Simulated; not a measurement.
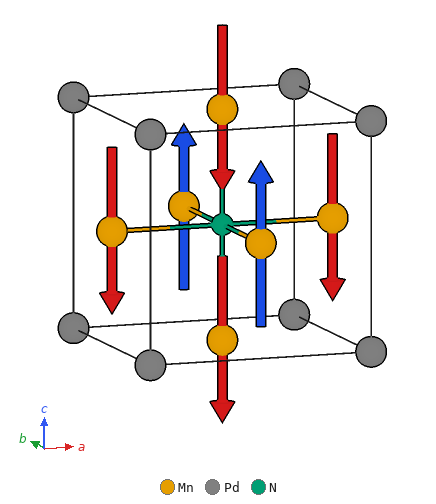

This ball-and-stick model is shown slightly off an axis. Atoms at the boundary of the simulation cell (the box) are drawn once for each face, edge or corner they touch. Arrows are the site magnetic moments above 0.25 μB (those induced on non-metal atoms are left out); longer means larger, in their computed directions (spin part only); red points roughly along the largest moment (counted as +), blue roughly against it and purple across it.

This is the state reached for Mn3PdN. Calculation details: unnamed code, DFT, PAW plane waves, r2SCAN, spin-orbit; plane waves up to 500 eV, the zone sampled with 6×6×6 points, Fermi-Dirac smearing of 0.1 eV, spinor wavefunctions.

Question: Which kind of magnetic order is this?

Answer: Ferrimagnetic (within this cell). Site moments: 2 Mn +3.5 μB and 1 Mn −3.4 μB. The net spin moment of the whole cell is 3.9 μB, including what lies between the atoms and on sites without an arrow.

Provenance: a structure as deposited in the Crystallography Open Database, scaled to 102.6 % of the listed volume. The structure drawn was relaxed with DFT, PAW plane waves, r2SCAN, spin-orbit.

Timing: the run behind this (5 atoms in its input) took 9.1 min of wall time on 2 threads of Intel Xeon Platinum 8488C (Sapphire Rapids). Command: `dft run input.yaml --threads 2 --pin off --max-ram 3584MiB --backend cpu --events-out ev --progress --plain --runs-dir out`. The host was shared, and the program was a development build.
